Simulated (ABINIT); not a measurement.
# Te (P3_121): a self-consistent loop beyond G0W0, cycle by cycle, part 3 of 3

Wanted: G0W0 and self-consistent gaps of Te (P3_121), with the cost of the cycles.

ABINIT 10.8.3; PBE and many-body steps on it, plane waves. Known limits of the many-body steps: not at the basis limit; model gap, bands may invert with spin-orbit coupling; screening runs away on this mesh; no spin-orbit coupling; coarse k mesh.

So far. Step 7 (evGW0, cycle 3): Against the cycle before, the gap moves by +0.006 eV. Step 10 (evGW, cycle 1): Against G0W0 in ABINIT (3×3×2 mesh, 130 bands, screening to 106.1 eV, Godby-Needs plasmon pole), the gap moves by +0.045 eV.

### Step 12. Screening, 3×3×2 mesh, 130 bands, screening to 106.1 eV

This step: RPA screening on PBE from quasiparticle energies, plane waves, norm-conserving pseudopotentials.

Contents of run.abi:

```
acell 3*1.0 Angstrom
rprim 
  4.457199999972 0.000000000006 0.000000000000
  -2.228599999992 3.860048429721 0.000000000000
  0.000000000000 0.000000000000 5.929000000000
ntypat 1
znucl 52
natom 3
typat 1 1 1
xred 
  0.263300000000 0.000000000000 0.333333333333
  -0.000000000000 0.263300000000 0.666666666667
  0.736700000000 0.736700000000 -0.000000000000
pp_dirpath "pseudos"
pseudos "Te.upf"
ecut 39
ngkpt 3 3 2
nshiftk 1
shiftk 0 0 0
kptopt 1
chksymbreak 0
istwfk *1
occopt 1
irdwfk 1
optdriver 3
nband 130
ecuteps 3.9
inclvkb 2
awtr 1
symchi 1
irdqps 1
gwcalctyp 10
nqptdm 5
qptdm 
  0.3333333333 0.0000000000 0.0000000000
  0.3333333333 0.3333333333 0.0000000000
  0.0000000000 0.0000000000 0.5000000000
  0.3333333333 0.0000000000 0.5000000000
  0.3333333333 0.3333333333 0.5000000000
indata_prefix "in"
outdata_prefix "out"
tmpdata_prefix "tmp"
```

Contents of mrgscr.stdin:

```
2
merged
q0_SCR
out_SCR
1
```

On the command line:

```
$ OMP_NUM_THREADS=1 mpirun -n 8 abinit run.abi > log; mrgscr < mrgscr.stdin
```

Numbers of over 12 decimals in the logs are rounded to 6 here.

Log:

```text
.Version 10.8.3 of ABINIT. v10.8.2 released Aug 2026.

 Symmetries : space group P3_1 2 1 (#152); Bravais hP (primitive hexag.)
[... echo of the input left out ...]
== DATASET  1 ==================================================================
-   mpi_nproc: 8, omp_nthreads: 1 (-1 if OMP is not activated)

--- !DatasetInfo
iteration_state: {dtset: 1, }
dimensions: {natom: 3, nkpt: 6, mband: 130, nsppol: 1, nspinor: 1, nspden: 1, mpw: 8029, }
cutoff_energies: {ecut:  39.0, pawecutdg:  -1.0, }
[...]
q-point number  1        q = ( 0.333333, 0.000000, 0.000000) [r.l.u.]
--------------------------------------------------------------------------------
[... chi0 elements left out ...]
  Average fulfillment of the sum rule on Im[epsilon] for q-point    2 :     59.54  [%]

--------------------------------------------------------------------------------
  q-point number  2        q = ( 0.333333, 0.333333, 0.000000) [r.l.u.]
--------------------------------------------------------------------------------
[... chi0 elements left out ...]
  Average fulfillment of the sum rule on Im[epsilon] for q-point    3 :     56.72  [%]

 [... 3 further q-points ...]
```

The job ended after 24 s (8 MPI ranks of Intel Xeon 6975P-C (Granite Rapids), shared host; peak memory 2 GiB).

Numbers from this step:

| Property | Result |
| --- | --- |
| plasma frequency | 31.20 eV |
| plane waves in the screening matrix | 237 |

This screening reads the quasiparticle levels of the cycle before.

### Step 13. evGW, cycle 2

This step: evGW on PBE, plane waves, norm-conserving pseudopotentials.

run.abi, as its differences from that of step 12:

```diff
@@ -24,12 +24,10 @@
 irdwfk 1
-optdriver 3
+optdriver 4
 nband 130
-ecuteps 3.9
-inclvkb 2
-awtr 1
-symchi 1
-irdqps 1
 gwcalctyp 10
-nqptdm 5
-qptdm 
+ecutsigx 39
+symsigma 1
+nkptgw 6
+kptgw 
+  0.0000000000 0.0000000000 0.0000000000
   0.3333333333 0.0000000000 0.0000000000
@@ -39,2 +37,13 @@
   0.3333333333 0.3333333333 0.5000000000
+bdgw 
+  28 42
+  28 42
+  28 42
+  28 42
+  28 42
+  28 42
+ecuteps 3.9
+irdscr 1
+ppmodel 1
+irdqps 1
 indata_prefix "in"
```

On the command line:

```
$ OMP_NUM_THREADS=1 mpirun -n 8 abinit run.abi > log
```

Log:

```text
.Version 10.8.3 of ABINIT. v10.8.2 released Aug 2026.

 Symmetries : space group P3_1 2 1 (#152); Bravais hP (primitive hexag.)
[... echo of the input left out ...]
== DATASET  1 ==================================================================
-   mpi_nproc: 8, omp_nthreads: 1 (-1 if OMP is not activated)

--- !DatasetInfo
iteration_state: {dtset: 1, }
dimensions: {natom: 3, nkpt: 6, mband: 130, nsppol: 1, nspinor: 1, nspden: 1, mpw: 8029, }
cutoff_energies: {ecut:  39.0, pawecutdg:  -1.0, }
[...]
.  kptgw no:  4; Maximum DeltaE = (  -0.001   0.001) for band index:  1
.  kptgw no:  5; Maximum DeltaE = (  -0.002   0.000) for band index:  1
.  kptgw no:  6; Maximum DeltaE = (  -0.002  -0.000) for band index:  3

== END DATASET(S) ==============================================================
================================================================================

 -outvars: echo values of variables after computation  --------
           etotal      0.0000000000E+00
            nband         130
             nkpt           6
          spgroup         152
 [... the other variables as echoed above ...]

 Calculation completed.
```

Wall time 65 s (8 MPI ranks); peak memory 3.4 GiB.

This step gave:

```yaml
quasiparticle_gap_on_the_mesh: 0.4770 eV
gap_of_the_density_functional_on_the_mesh: 0.1818 eV
k_of_the_valence_top: 0.3333, 0.3333, 0.5
k_of_the_conduction_bottom: 0.3333, 0.3333, 0.5
least_direct_quasiparticle_gap_on_the_computed_points: 0.4770 eV
```

Against the cycle before, the gap moves by +0.000 eV.

### Step 14. Side by side

Times are wall times on 8 MPI ranks of Intel Xeon 6975P-C (Granite Rapids), shared host, good to a factor of about two. A run's time includes the screening step that it read.

```
           run   mesh  bands  screening cutoff (eV)  DFT gap (eV)  gap on the mesh (eV)  direct (eV)  ε∞ used     time
          G0W0  3×3×2    130                  106.1         0.182                 0.432        0.432  1402.49     69 s
evGW0, cycle 1  3×3×2    130                  106.1         0.182                 0.496        0.496  1402.49  2.2 min
evGW0, cycle 2  3×3×2    130                  106.1         0.182                 0.453        0.453  1402.49  2.1 min
evGW0, cycle 3  3×3×2    130                  106.1         0.182                 0.459        0.459  1402.49    2 min
 evGW, cycle 1  3×3×2    130                  106.1         0.182                 0.477        0.477   519.63  2.1 min
 evGW, cycle 2  3×3×2    130                  106.1         0.182                 0.477        0.477   495.12  2.1 min
```

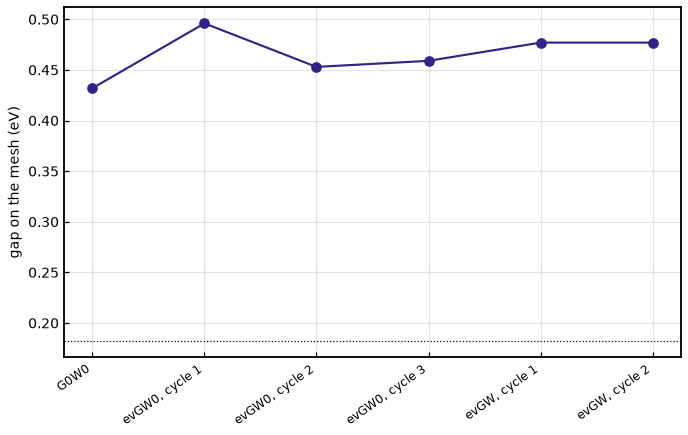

The gap through the cycles; the dotted line is the starting gap.

### Step 15. Results

| Property | Result |
| --- | --- |
| G0W0 | 0.432 eV |
| evGW0, cycle 1 | 0.496 eV |
| evGW0, cycle 2 | 0.453 eV |
| evGW0, cycle 3 | 0.459 eV |
| evGW, cycle 1 | 0.477 eV |
| evGW, cycle 2 | 0.477 eV |
| known limits | not at the basis limit; model gap, bands may invert with spin-orbit coupling; screening runs away on this mesh; no spin-orbit coupling; coarse k mesh |

**Reading.** Only the bands that the input lists are updated; the others, empty or deep, keep the functional's energies or take a rigid shift. The evGW loop starts from the last levels of evGW0, so its cycles and time come on top of those. evGW0 ends at 0.46 eV, +0.03 eV from G0W0, after 3 cycles that took 3.4 min beside the first screening; the last moved the gap by 0.006 eV. evGW ends at 0.48 eV, +0.05 eV from G0W0, after 2 cycles that took 4.2 min beside the first screening; the last moved the gap by 0.000 eV. The first cycle of evGW0 takes the full correction, without the factor Z, so it overshoots the one-shot value. Bands and cutoff are finite, so the gap is not at the basis limit. The miss can reach some tenths of an eV and take either sign; the mesh is an error of its own. The 3×3×2 mesh is coarse for this cell, which bears on the long-range parts of exchange and screening. With atoms this heavy and so narrow a gap, spin-orbit coupling can invert the bands. These scalar-relativistic gaps are then model values, not to be set against experiment, and a spin-orbit change taken from DFT can't simply be added. On this mesh the RPA ε∞ passes 90, more than nearly any semiconductor shows; a coarse mesh does this where one point with a narrow direct gap carries much weight. The screening is then too strong, and the G0W0 gap should not be taken as the material's. In the updated screening the q = 0 part is built from Kohn-Sham bands under a rigid shift, the other q from the quasiparticle levels.

[Paths, hosts, dates, memory and timing lines, banners, echoed tables and standing remarks are left out of the program output.]

[Logs are printed without paths, hosts, clocks, repeated set-up lines and the standing remarks that a program may print on its own settings, such as how far it seeks lower states.]

[Runs of the session that timed out or met a known fault of the program may be left out.]

[Hosts, paths, dates, database ids (printed as entryN), source tags and the programs' standing remarks are cut or masked in the printed files.]

[G0W0 gaps are taken among the corrected bands and points alone; a level outside them can change the order at an edge.]

[Where the unnamed code stands beside ABINIT at settings called matched, ABINIT's density can come from a denser mesh and the files from another edition; pairs whose starting gaps differed by over 0.03 eV were left out, so agreement reads better than it is.]
